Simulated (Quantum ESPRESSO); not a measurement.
# How the atoms of LiCl vibrate

LiCl (space group P6₃mc, No. 186); a = 3.800 Å and c = 6.038 Å. The arrows show how the atoms move in two of the vibrations at the zone centre; half a period later all arrows turn round. Modes computed with LDA in Quantum ESPRESSO (a plane-wave cutoff of 1306 eV and 6 × 6 × 4 k-points), at the computed lattice constants.

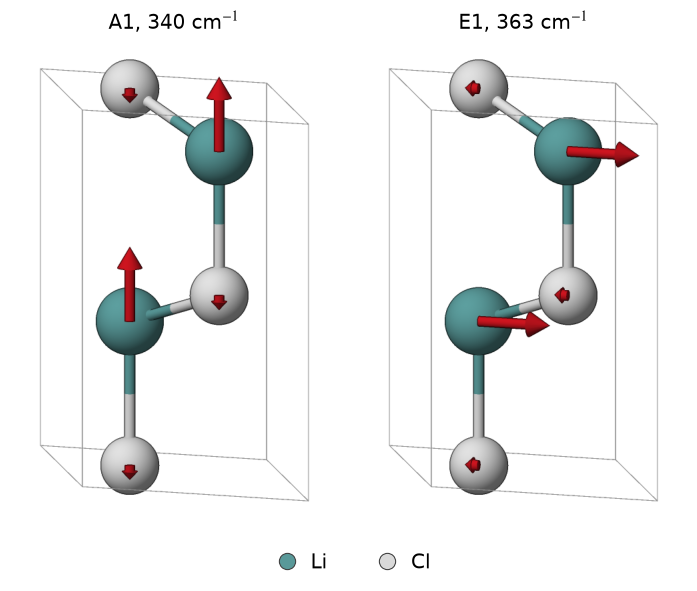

- The A1 mode at 340 cm⁻¹: Li has 84 % of the kinetic energy. It absorbs infrared light.
- The E1 mode at 363 cm⁻¹ is twofold, so the motion can also point elsewhere; in it Li has 84 % of the kinetic energy. It absorbs infrared light.
- For polar vibrations these are the transverse frequencies; the longitudinal partner, which the crystal's own electric field lifts, lies higher.

LiCl normally takes another structure (Fm3̄m).

Measured cost of this study's runs, whether or not they are used above (LDA, LiCl, 4 atoms, k-mesh 6×6×4, cutoff 96 Ry), on shared hosts:

| program | run | hardware | wall time |
| --- | --- | --- | --- |
| Quantum ESPRESSO's pw.x | SCF | 4 MPI ranks of Arm Neoverse N1 | 22 s |
| Quantum ESPRESSO's ph.x | phonons by linear response | 4 MPI ranks of Arm Neoverse N1 | 9 min |
| Quantum ESPRESSO's dynmat.x | zone-centre modes, IR and Raman | 1 thread of Arm Neoverse N1 | 0.49 s |

Each time is that of one step. Some steps read the files of earlier runs, which need not all be listed here.

[This study's Quantum ESPRESSO runs used version 7.5.]
